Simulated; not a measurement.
# AlN: a test of stability by relaxation and further scans, part 3 of 3

Aim: for AlN, break the symmetry and see whether a relaxation comes back and disturb the structure and relax it again.

DFT PBE, scalar-relativistic, plane waves, PAW. The steps go on from the part before.

## 10. Relaxation of the disturbed structure

Input file input.yaml:

```yaml
crystal:
  lattice:
    - [0.0, -2.0352630592, -2.0352630592]
    - [-2.0352630592, 0.0, -2.0352630592]
    - [2.0352630592, 2.0352630592, -4.0705261183]
  atoms:
    - { symbol: Al, position: [0.804435552, 0.7198616699, 0.7263302968] }
    - { symbol: Al, position: [0.195564448, 0.2801383301, 0.2736697032] }
    - { symbol: "N", position: [0.5619172803, 0.4078623807, 0.549886396] }
    - { symbol: "N", position: [-0.0619172803, 1.0921376193, -0.049886396] }
basis:
  ecutwfc: 420
kpoints:
  mp_grid: { grid: [12, 12, 8] }
hamiltonian:
  xc: pbe
scf:
  occupations: { method: gaussian, width: 0.05 }
output:
  forces: true
  stress: true
  eigenvalues: true
relax:
  adjacent_minimum: "off"
  f_tol: 0.01
  max_steps: 80
  cell: { stress_tol: 0.1 }
```

Command:

```bash
$ dft run input.yaml --threads 1 --pin off --max-ram 2560MiB --backend cpu --events-out ev --progress --plain --runs-dir out
```

The program printed:

```text
Warning: RAYON_NUM_THREADS=1 ignored (pool sized by the plan → 1); use --threads N
Engine: dft, aarch64-unknown-linux-gnu
Pseudopotentials: kind: paw
Pseudopotential: Al, paw, valence charge 3, recommended cutoff 420 eV (normal), Al.paw
Pseudopotential: N, paw, valence charge 5, recommended cutoff 420 eV (normal), N.paw
Functional definition: PBE
  parameter kappa = 0.804
  parameter beta = 0.06672455060314922
  exchange = pbe_x(kappa = kappa, mu = beta*pi^2/3)
  correlation = pbe_c(beta = beta)
Crystal: 4 atoms, lattice volume = 33.723 Å³
Basis set: ecut = 420 eV, 663 PW (Γ), exchange–correlation on 40×40×72 points (8 copies of the dense FFT grid, shifted against one another)
Bands: 12, of which v1, the nominal top of the filled ones, is band 8 counted from 1 (7 counted from 0)
Symmetry: 1 space group operations
Space group: P1 (ITA 1), of the structure as read, at distance tolerance 3.2e-5 Å
k-points: 580 of 1152 (time reversal used)
Non-local potential: Al, projectors of the file, l = 0: 2, l = 1: 2, l = 2: 1
Non-local potential: N, projectors of the file, l = 0: 2, l = 1: 2, l = 2: 1
PAW form: soft (Blöchl's): semilocal exchange-correlation on the pseudo side does not see the compensation charge
PAW one-centre angular grid: Al, 110 points (default); XC on 64 Gauss nodes
PAW one-centre angular grid: N, 110 points (default); XC on 64 Gauss nodes
Initial density: superposition of atomic densities (neutral atoms: chi_scale 0, normalization atom), corrected by the library's trained network
Initial wavefunctions: pseudopotential atomic-orbital guess
Functional: x = pbe(κ = 0.804, μ = 0.2195149727645171), c = pbe(β = 0.06672455060314922)
SCF iter   1: F=—  HF=-1845.071016 eV  |F-HF|=—  |Δ(HF+E_count)|=         —  Δρ=4.33e-3  dr2=7.27e-3  ethr=1.77e-3  ⟨swp⟩=6.0  Hψ=48332  notcnv=0
preconditioner: auto → none  [insulator: Δε(μ)=2.085 eV  Ē_g=13.365 eV  σ=0.050 eV  W_gap=1.00  n_scr=2 (ndim 8)  ℏωp=25.6 eV  f_vac=0.000  D(μ)=0.00/eV (n_scr^D=0)  ε∞_Penn≈4.7]
SCF iter   2: F=—  HF=-1845.069746 eV  |F-HF|=—  |Δ(HF+E_count)|=   1.27e-3  Δρ=1.64e-3  dr2=9.22e-4  ethr=4.54e-5  ⟨swp⟩=1.9  Hψ=13609  notcnv=0
SCF iter   3: F=—  HF=-1845.069724 eV  |F-HF|=—  |Δ(HF+E_count)|=   2.22e-5  Δρ=4.93e-4  dr2=8.88e-5  ethr=5.76e-6  ⟨swp⟩=2.7  Hψ=11562  notcnv=0
SCF iter   4: F=—  HF=-1845.069662 eV  |F-HF|=—  |Δ(HF+E_count)|=   6.15e-5  Δρ=1.28e-4  dr2=2.08e-6  ethr=5.55e-7  ⟨swp⟩=2.2  Hψ=9504  notcnv=0
iter 5 did not close the SCF: its close was put off for the readings that it lacked (scf_convergence_deferred on its scf_iter line)
SCF iter   5: F=-1845.069664 eV  HF=-1845.069664 eV  |F-HF|=3.35e-8  |Δ(HF+E_count)|=   2.02e-6  Δρ=2.13e-5  dr2=4.77e-8  ethr=1.30e-8  ⟨swp⟩=2.4  Hψ=11889  notcnv=0
SCF iter   6: F=-1845.069664 eV  HF=-1845.069664 eV  |F-HF|=2.34e-10  |Δ(HF+E_count)|=   3.99e-8  Δρ=2.27e-6  dr2=7.42e-10  ethr=2.98e-10  ⟨swp⟩=2.1  Hψ=25733  notcnv=0
SCF 1 converged in 6 iterations: F = -1845.069664 eV  dr2 = 7.42e-10
relax step   1: F+E_penalty+E_count = -1845.06966445 eV  Δ(F+E_penalty+E_count) = +0.000e0 eV  max|allowed force component| = 6.610e0 eV/Å  Δτ_max = 0.0000 Å  P = +27.584 GPa  Ω = 33.723 Å³  (6 SCF iters, dr2 threshold 1.00e-7 eV, accepted)
Crystal: 4 atoms, lattice volume = 33.137 Å³
Basis set: ecut = 420 eV, 659 PW (Γ), exchange–correlation on 40×40×72 points (8 copies of the dense FFT grid, shifted against one another)
Initial density: handed on by an earlier stage of this run
Initial wavefunctions: those handed on with the density
iter 1 solved again at ethr=2.42e-3 eV; its pass at ethr=3.10e-3 eV (dr2=3.87e-1 eV) is discarded
SCF iter   1: F=—  HF=-1847.214685 eV  |F-HF|=—  |Δ(HF+E_count)|=         —  Δρ=3.17e-2  dr2=3.87e-1  ethr=2.42e-3  ⟨swp⟩=1.0  Hψ=53037  notcnv=0
preconditioner: auto → none  [insulator: Δε(μ)=4.357 eV  Ē_g=14.262 eV  σ=0.050 eV  W_gap=1.00  n_scr=2 (ndim 8)  ℏωp=25.8 eV  f_vac=0.000  D(μ)=0.00/eV (n_scr^D=0)  ε∞_Penn≈4.3]
SCF iter   2: F=—  HF=-1847.087673 eV  |F-HF|=—  |Δ(HF+E_count)|=   1.27e-1  Δρ=8.10e-3  dr2=1.63e-2  ethr=2.42e-3  ⟨swp⟩=2.1  Hψ=12682  notcnv=0
SCF iter   3: F=—  HF=-1847.085871 eV  |F-HF|=—  |Δ(HF+E_count)|=   1.80e-3  Δρ=3.93e-3  dr2=2.16e-3  ethr=1.02e-4  ⟨swp⟩=2.7  Hψ=12172  notcnv=0
SCF iter   4: F=—  HF=-1847.086333 eV  |F-HF|=—  |Δ(HF+E_count)|=   4.61e-4  Δρ=7.18e-4  dr2=6.80e-5  ethr=1.35e-5  ⟨swp⟩=2.0  Hψ=11547  notcnv=0
SCF iter   5: F=—  HF=-1847.086330 eV  |F-HF|=—  |Δ(HF+E_count)|=   3.12e-6  Δρ=1.27e-4  dr2=1.98e-6  ethr=4.25e-7  ⟨swp⟩=2.6  Hψ=11385  notcnv=0
SCF iter   6: F=-1847.086330 eV  HF=-1847.086330 eV  |F-HF|=1.99e-8  |Δ(HF+E_count)|=   7.26e-7  Δρ=1.47e-5  dr2=5.42e-8  ethr=2.50e-9  ⟨swp⟩=5.9  Hψ=34469  notcnv=0
SCF 2 converged in 6 iterations: F = -1847.086330 eV  dr2 = 5.42e-8
relax step   2: F+E_penalty+E_count = -1847.08633035 eV  Δ(F+E_penalty+E_count) = -2.017e0 eV  max|allowed force component| = 3.583e0 eV/Å  Δτ_max = 0.1696 Å  P = +15.136 GPa  Ω = 33.137 Å³  energy of the carried Pulay correction = +2.015e-3 eV  (6 SCF iters, dr2 threshold 4.00e-7 eV, accepted)
Crystal: 4 atoms, lattice volume = 33.437 Å³
Basis set: ecut = 420 eV, 667 PW (Γ), exchange–correlation on 40×40×72 points (8 copies of the dense FFT grid, shifted against one another)
SCF iter   1: F=—  HF=-1847.992631 eV  |F-HF|=—  |Δ(HF+E_count)|=         —  Δρ=3.41e-2  dr2=5.05e-1  ethr=3.10e-3  ⟨swp⟩=5.2  Hψ=39802  notcnv=0
preconditioner: auto → none  [insulator: Δε(μ)=4.286 eV  Ē_g=14.520 eV  σ=0.050 eV  W_gap=1.00  n_scr=2 (ndim 8)  ℏωp=25.7 eV  f_vac=0.000  D(μ)=0.00/eV (n_scr^D=0)  ε∞_Penn≈4.1]
SCF iter   2: F=—  HF=-1847.822371 eV  |F-HF|=—  |Δ(HF+E_count)|=   1.70e-1  Δρ=1.21e-2  dr2=6.12e-2  ethr=3.10e-3  ⟨swp⟩=2.8  Hψ=16839  notcnv=0
SCF iter   3: F=—  HF=-1847.808143 eV  |F-HF|=—  |Δ(HF+E_count)|=   1.42e-2  Δρ=5.76e-3  dr2=1.01e-2  ethr=3.82e-4  ⟨swp⟩=2.1  Hψ=12190  notcnv=0
SCF iter   4: F=—  HF=-1847.806090 eV  |F-HF|=—  |Δ(HF+E_count)|=   2.05e-3  Δρ=1.80e-3  dr2=4.33e-4  ethr=6.28e-5  ⟨swp⟩=2.0  Hψ=11839  notcnv=0
SCF iter   5: F=—  HF=-1847.806137 eV  |F-HF|=—  |Δ(HF+E_count)|=   4.69e-5  Δρ=5.07e-4  dr2=8.31e-5  ethr=2.71e-6  ⟨swp⟩=2.7  Hψ=11217  notcnv=0
SCF iter   6: F=—  HF=-1847.806035 eV  |F-HF|=—  |Δ(HF+E_count)|=   1.02e-4  Δρ=1.09e-4  dr2=1.96e-6  ethr=5.20e-7  ⟨swp⟩=2.4  Hψ=10565  notcnv=0
SCF iter   7: F=—  HF=-1847.806035 eV  |F-HF|=—  |Δ(HF+E_count)|=   4.10e-7  Δρ=4.80e-5  dr2=4.79e-7  ethr=2.50e-9  ⟨swp⟩=6.3  Hψ=34748  notcnv=0
SCF iter   8: F=-1847.806035 eV  HF=-1847.806035 eV  |F-HF|=3.12e-9  |Δ(HF+E_count)|=   1.44e-8  Δρ=7.28e-6  dr2=4.80e-9  ethr=2.50e-9  ⟨swp⟩=4.3  Hψ=23751  notcnv=0
SCF 3 converged in 8 iterations: F = -1847.806035 eV  dr2 = 4.80e-9
relax step   3: F+E_penalty+E_count = -1847.80603542 eV  Δ(F+E_penalty+E_count) = -7.197e-1 eV  max|allowed force component| = 3.502e-1 eV/Å  Δτ_max = 0.2000 Å  P = +2.527 GPa  Ω = 33.437 Å³  energy of the carried Pulay correction = +9.767e-4 eV  (8 SCF iters, dr2 threshold 4.00e-7 eV, accepted)
Crystal: 4 atoms, lattice volume = 33.620 Å³
iter 1 solved again at ethr=5.13e-5 eV; its pass at ethr=3.10e-3 eV (dr2=8.21e-3 eV) is discarded
SCF iter   1: F=—  HF=-1847.836032 eV  |F-HF|=—  |Δ(HF+E_count)|=         —  Δρ=4.75e-3  dr2=8.00e-3  ethr=5.13e-5  ⟨swp⟩=1.1  Hψ=46895  notcnv=0
preconditioner: auto → none  [insulator: Δε(μ)=4.404 eV  Ē_g=14.452 eV  σ=0.050 eV  W_gap=1.00  n_scr=2 (ndim 8)  ℏωp=25.6 eV  f_vac=0.000  D(μ)=0.00/eV (n_scr^D=0)  ε∞_Penn≈4.1]
SCF iter   2: F=—  HF=-1847.833325 eV  |F-HF|=—  |Δ(HF+E_count)|=   2.71e-3  Δρ=1.79e-3  dr2=1.00e-3  ethr=5.00e-5  ⟨swp⟩=2.1  Hψ=11885  notcnv=0
SCF iter   3: F=—  HF=-1847.833062 eV  |F-HF|=—  |Δ(HF+E_count)|=   2.64e-4  Δρ=7.43e-4  dr2=1.68e-4  ethr=6.28e-6  ⟨swp⟩=2.1  Hψ=9840  notcnv=0
SCF iter   4: F=—  HF=-1847.832918 eV  |F-HF|=—  |Δ(HF+E_count)|=   1.44e-4  Δρ=1.68e-4  dr2=4.43e-6  ethr=1.05e-6  ⟨swp⟩=2.3  Hψ=10279  notcnv=0
SCF iter   5: F=—  HF=-1847.832918 eV  |F-HF|=—  |Δ(HF+E_count)|=   3.64e-7  Δρ=5.01e-5  dr2=6.48e-7  ethr=2.50e-9  ⟨swp⟩=6.3  Hψ=34674  notcnv=0
SCF iter   6: F=-1847.832918 eV  HF=-1847.832918 eV  |F-HF|=5.18e-9  |Δ(HF+E_count)|=   1.48e-7  Δρ=1.47e-5  dr2=2.80e-8  ethr=2.50e-9  ⟨swp⟩=4.9  Hψ=29879  notcnv=0
SCF 4 converged in 6 iterations: F = -1847.832918 eV  dr2 = 2.80e-8
relax step   4: F+E_penalty+E_count = -1847.83291808 eV  Δ(F+E_penalty+E_count) = -2.688e-2 eV  max|allowed force component| = 4.786e-3 eV/Å  Δτ_max = 0.0211 Å  P = +0.817 GPa  Ω = 33.620 Å³  energy of the carried Pulay correction = +3.515e-4 eV  (6 SCF iters, dr2 threshold 4.00e-7 eV, accepted)
Crystal: 4 atoms, lattice volume = 33.714 Å³
iter 1 solved again at ethr=1.85e-6 eV; its pass at ethr=3.10e-3 eV (dr2=2.97e-4 eV) is discarded
SCF iter   1: F=—  HF=-1847.833783 eV  |F-HF|=—  |Δ(HF+E_count)|=         —  Δρ=1.14e-3  dr2=3.46e-4  ethr=1.85e-6  ⟨swp⟩=2.1  Hψ=45846  notcnv=0
preconditioner: auto → none  [insulator: Δε(μ)=4.425 eV  Ē_g=14.425 eV  σ=0.050 eV  W_gap=1.00  n_scr=2 (ndim 8)  ℏωp=25.6 eV  f_vac=0.000  D(μ)=0.00/eV (n_scr^D=0)  ε∞_Penn≈4.1]
SCF iter   2: F=—  HF=-1847.833565 eV  |F-HF|=—  |Δ(HF+E_count)|=   2.18e-4  Δρ=4.57e-4  dr2=4.80e-5  ethr=1.85e-6  ⟨swp⟩=2.0  Hψ=10576  notcnv=0
SCF iter   3: F=—  HF=-1847.833549 eV  |F-HF|=—  |Δ(HF+E_count)|=   1.63e-5  Δρ=1.62e-4  dr2=7.56e-6  ethr=3.00e-7  ⟨swp⟩=2.6  Hψ=11538  notcnv=0
SCF iter   4: F=-1847.833546 eV  HF=-1847.833546 eV  |F-HF|=7.81e-9  |Δ(HF+E_count)|=   2.54e-6  Δρ=1.70e-5  dr2=3.03e-8  ethr=2.50e-9  ⟨swp⟩=3.6  Hψ=34204  notcnv=0
SCF 5 converged in 4 iterations: F = -1847.833546 eV  dr2 = 3.03e-8
relax step   5: F+E_penalty+E_count = -1847.83354612 eV  Δ(F+E_penalty+E_count) = -6.280e-4 eV  max|allowed force component| = 4.580e-4 eV/Å  Δτ_max = 0.0005 Å  P = +0.075 GPa  Ω = 33.714 Å³  energy of the carried Pulay correction = +2.903e-5 eV  (4 SCF iters, dr2 threshold 4.00e-7 eV, accepted)
Crystal: 4 atoms, lattice volume = 33.724 Å³
iter 1 solved again at ethr=9.14e-9 eV; its pass at ethr=3.10e-3 eV (dr2=1.46e-6 eV) is discarded
SCF iter   1: F=—  HF=-1847.833622 eV  |F-HF|=—  |Δ(HF+E_count)|=         —  Δρ=6.85e-5  dr2=1.60e-6  ethr=9.14e-9  ⟨swp⟩=2.5  Hψ=44342  notcnv=0
preconditioner: auto → none  [insulator: Δε(μ)=4.434 eV  Ē_g=14.425 eV  σ=0.050 eV  W_gap=1.00  n_scr=2 (ndim 8)  ℏωp=25.6 eV  f_vac=0.000  D(μ)=0.00/eV (n_scr^D=0)  ε∞_Penn≈4.1]
SCF iter   2: F=—  HF=-1847.833516 eV  |F-HF|=—  |Δ(HF+E_count)|=   1.06e-4  Δρ=2.97e-5  dr2=1.75e-7  ethr=9.14e-9  ⟨swp⟩=2.0  Hψ=11330  notcnv=0
SCF iter   3: F=-1847.833516 eV  HF=-1847.833516 eV  |F-HF|=6.43e-9  |Δ(HF+E_count)|=   4.76e-8  Δρ=1.05e-5  dr2=2.52e-8  ethr=1.58e-10  ⟨swp⟩=4.1  Hψ=23376  notcnv=0
SCF 6 converged in 3 iterations: F = -1847.833516 eV  dr2 = 2.52e-8
relax step   6: F+E_penalty+E_count = -1847.83351616 eV  Δ(F+E_penalty+E_count) = +2.996e-5 eV  max|allowed force component| = 9.781e-5 eV/Å  Δτ_max = 0.0000 Å  P = +0.001 GPa  Ω = 33.724 Å³  energy of the carried Pulay correction = -3.982e-6 eV  (3 SCF iters, dr2 threshold 2.52e-8 eV, accepted)
Initial wavefunctions: pseudopotential atomic-orbital guess (no wavefunctions were taken with the density)
iter 1 solved again at ethr=3.30e-9 eV; its pass at ethr=3.10e-3 eV (dr2=5.29e-7 eV) is discarded
SCF iter   1: F=—  HF=-1847.833621 eV  |F-HF|=—  |Δ(HF+E_count)|=         —  Δρ=9.82e-6  dr2=2.21e-8  ethr=3.30e-9  ⟨swp⟩=3.4  Hψ=68022  notcnv=0
preconditioner: auto → none  [insulator: Δε(μ)=4.435 eV  Ē_g=14.426 eV  σ=0.050 eV  W_gap=1.00  n_scr=2 (ndim 8)  ℏωp=25.6 eV  f_vac=0.000  D(μ)=0.00/eV (n_scr^D=0)  ε∞_Penn≈4.1]
SCF iter   2: F=—  HF=-1847.833516 eV  |F-HF|=—  |Δ(HF+E_count)|=   1.05e-4  Δρ=6.22e-6  dr2=6.70e-9  ethr=1.38e-10  ⟨swp⟩=2.0  Hψ=11600  notcnv=0
SCF iter   3: F=—  HF=-1847.833516 eV  |F-HF|=—  |Δ(HF+E_count)|=   1.03e-9  Δρ=2.95e-6  dr2=2.70e-9  ethr=4.19e-11  ⟨swp⟩=2.0  Hψ=10596  notcnv=0
SCF iter   4: F=-1847.833516 eV  HF=-1847.833516 eV  |F-HF|=1.96e-11  |Δ(HF+E_count)|=  7.97e-10  Δρ=4.91e-7  dr2=6.23e-11  ethr=1.00e-12  ⟨swp⟩=3.7  Hψ=36243  notcnv=0
SCF 7 converged in 4 iterations: F = -1847.833516 eV  dr2 = 6.23e-11
relax step   7: F+E_penalty+E_count = -1847.83351616 eV  Δ(F+E_penalty+E_count) = -2.355e-9 eV  max|allowed force component| = 9.341e-5 eV/Å  Δτ_max = 0.0000 Å  P = -0.003 GPa  Ω = 33.724 Å³  stress off target by 3.90e-3 GPa  SCF on the basis re-selected at this cell (its energy is not comparable with the rows above)  (4 SCF iters)
basis re-selected at this cell: Δ(F+E_penalty+E_count) = -2.355e-9 eV, ΔP = -0.004 GPa vs the last step (what re-selecting the basis moved, of the pressure what is left beyond the Pulay correction that the steps carried, after the strain that the cell walked since its last selection, with what the two solves' SCF thresholds leave and, on support functions, any second-order correction that the steps lacked; it is no measure of the basis error at this ecutwfc). This SCF's stress stands 3.90e-3 GPa from its target on what of the cell is left free (relax.cell.stress_tol is 1.00e-1 GPa) and its largest allowed force component is 9.34e-5 eV/Å (relax.f_tol is 1.00e-2 eV/Å): within both
SCF converged after 4 iterations
Free energy (F): -1847.833516 eV
Harris-Foulkes:  -1847.833516 eV  (|F-HF|=1.96e-11)
Internal energy: -1847.833516 eV  (E = F + TS)
E sigma→0 (E₀):  -1847.833516 eV
Fermi energy:    13.161001 eV
--- Per-component energies (eV) ---
  E_band       = 74.374724
  E_kinetic    = 324.013065
  E_local      = -342.359364  (includes V_loc(G=0)·N_el)
  E_nonlocal   = 108.194848
  E_hartree    = 124.664597
  E_xc         = -205.838333
  E_vxc        = -219.120974  (∫ρ·V_xc dr)
  E_paw        = -1189.416659  (= ΣΔE_a)
  E_vpaw       = -45.682162  (= ΣTr[D̂ρ^β])
  E_aug_tail   = 0.000195  (compensation charges beyond the density's cutoff)
  E_ewald      = -667.091866
  E_smearing   = -0.000000  (= −TS)
  E_closure    = 0.000000  (closes the sum)
  Σ components = -1847.833516   (vs F -1847.833516, Δ=0.00e0)
--- Forces (eV/Å), atoms counted from 1 ---
  atom   1  Al     0.00007084     0.00000993     0.00007036
  atom   2  Al    -0.00002159     0.00002426     0.00009345
  atom   3  N     -0.00007131     0.00000148    -0.00008842
  atom   4  N      0.00002234    -0.00003551    -0.00007525
  max |Σ_I F_I| component: 2.81e-7 eV/Å
--- Stress (GPa, compression-positive) ---
       -0.002075       0.000111       0.000191
        0.000111      -0.003447       0.000253
        0.000191       0.000253      -0.003752
  P = ⅓ Tr σ = -0.0031 GPa (-0.031 kbar)
--- Band table (eV; the first three rows and the last of 580) ---
  k-point 0: bands = ["-6.4128", "-3.2387", "2.7745", "9.8978", "9.8978", "10.9433", "10.9434", "10.9434", "16.3233", "16.9585", "21.8082", "21.8083"]
  k-point 1: bands = ["-6.3340", "-3.4554", "3.1174", "9.9314", "9.9314", "10.5115", "10.8955", "10.8955", "16.6140", "17.0136", "21.9012", "21.9013"]
  k-point 2: bands = ["-6.1002", "-3.9804", "4.0165", "9.4499", "10.0293", "10.0293", "10.7638", "10.7638", "17.1737", "17.2077", "21.8432", "22.1742"]
  k-point 579: bands = ["-2.8959", "-2.8959", "4.2061", "4.2061", "7.1923", "7.1923", "8.9479", "8.9480", "17.3959", "17.3959", "20.2119", "20.2120"]
--- Relaxed structure (6 steps of the walk, 6 accepted, 1 SCFs on fresh bases) ---
  F+E_penalty+E_count = -1847.83351616 eV   max|allowed force component| = 9.341e-5 eV/Å   (the final SCF, on the basis selected at the relaxed cell)
  cell:  # Å, volume = 33.7238 Å³
    - [1.1694096667374496e-6, -2.035287748181077, -2.035290347733914]
    - [-2.0352769095291503, 1.3746006340860597e-6, -2.0352905529248813]
    - [2.035281441603611, 2.0352928958284395, -4.0705870124248555]
  atoms:
    - { symbol: Al, position: [0.7499996556963553, 0.7500030698252037, 0.7500002348912588] }
    - { symbol: Al, position: [0.2500023796576986, 0.2499995321135406, 0.25000051680973] }
    - { symbol: N, position: [0.5000002823425064, 0.4999966142779296, 0.4999997247320928] }
    - { symbol: N, position: [-2.3176965602278443e-6, 1.000000783783327, -4.764330818196605e-7] }
```

Run time: 3.4 min. Hardware: 1 thread of Arm Neoverse V1, shared host; peak memory 0.57 GiB.

Relaxation path:

| step | energy from step 1 (eV/cell) | largest force component (eV/Å) | pressure (GPa) | volume (Å³) |
| --- | --- | --- | --- | --- |
| 1 | 0.0000 | 6.6098 | 27.58 | 33.72 |
| 2 | -2.0167 | 3.5834 | 15.14 | 33.14 |
| 3 | -2.7364 | 0.3502 | 2.53 | 33.44 |
| 4 | -2.7633 | 0.0048 | 0.82 | 33.62 |
| 5 | -2.7639 | 0.0005 | 0.07 | 33.71 |
| 6 | -2.7639 | 0.0001 | 0.00 | 33.72 |
| 7 | -2.7639 | 0.0001 | 0.00 | 33.72 |

Step 1 is the start. Step 7 repeats the geometry before it on a plane-wave basis chosen anew for that cell, so its energy need not be comparable with the rows above.

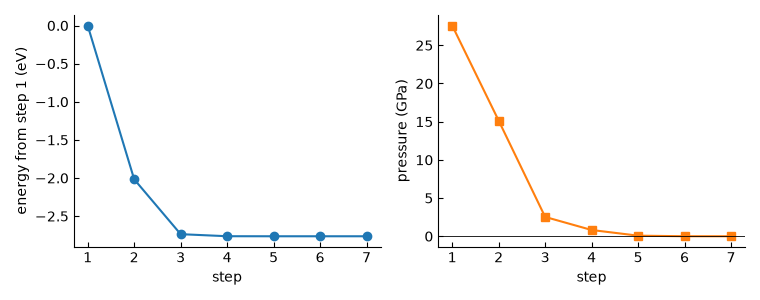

Energy and pressure along the relaxation.

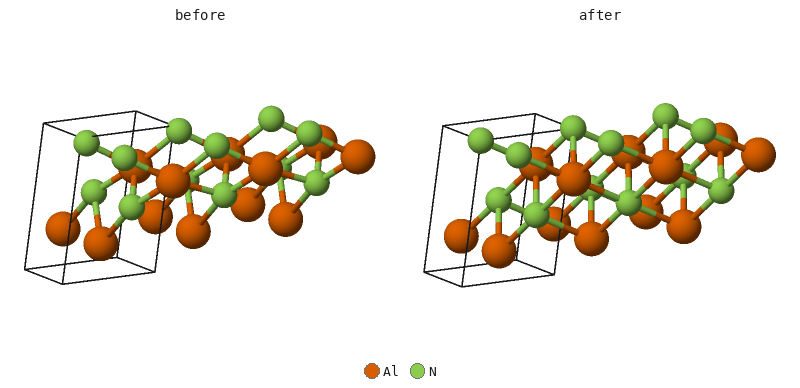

Before and after, at one scale.

|  | before | after | change |
| --- | --- | --- | --- |
| a (Å) | 2.878 | 2.878 | 0.0 % |
| b (Å) | 2.878 | 2.878 | 0.0 % |
| c (Å) | 4.985 | 4.985 | 0.0 % |
| volume (Å³/atom) | 8.43 | 8.43 | 0.0 % |
| shortest distance (Å) | 1.745 | 2.035 | +16.6 % |
| space group (0.01 Å) | P1 | Fm-3m | changed |

## 11. Summary of results

This closing draws on all 3 parts. Changes of volume or cell count from the first structure of part 1.

| quantity | value |
| --- | --- |
| cost of the disturbance (test of stability by relaxation, step 4) | 945.8 meV/atom |
| end of the relaxation, from the reference (test of stability by relaxation, step 4) | +0.0 meV/atom |
| final space group (test of stability by relaxation, step 4) | Fm-3m (tolerance 0.05 Å; reference Fm-3m) |
| cost of the disturbance (symmetry broken, then relaxed, step 8) | 691.0 meV/atom |
| end of the relaxation, from the reference (symmetry broken, then relaxed, step 8) | +0.0 meV/atom |
| final space group (symmetry broken, then relaxed, step 8) | Fm-3m (tolerance 0.05 Å; reference Fm-3m) |
| volume change (symmetry broken, then relaxed, step 8) | +0.00 % |
| step 3, run with mp_grid.shift [0.5, 0.5, 0.5] (against step 2) | 0.0 meV/atom; the gap on the mesh goes from 4.44 to 4.54 eV |
| step 7, run with mp_grid.grid [4, 4, 3] (against step 6) | +20.5 meV/atom; the gap on the mesh goes from 4.44 to 4.41 eV |

What this shows: Test of stability by relaxation, step 4: the relaxation returns to the undisturbed structure, within 1.5 meV/atom: a sign of a true local minimum against this disturbance. Symmetry broken, then relaxed, step 8: the relaxation returns to the undisturbed structure, within 1.5 meV/atom: a sign of a true local minimum against this disturbance.
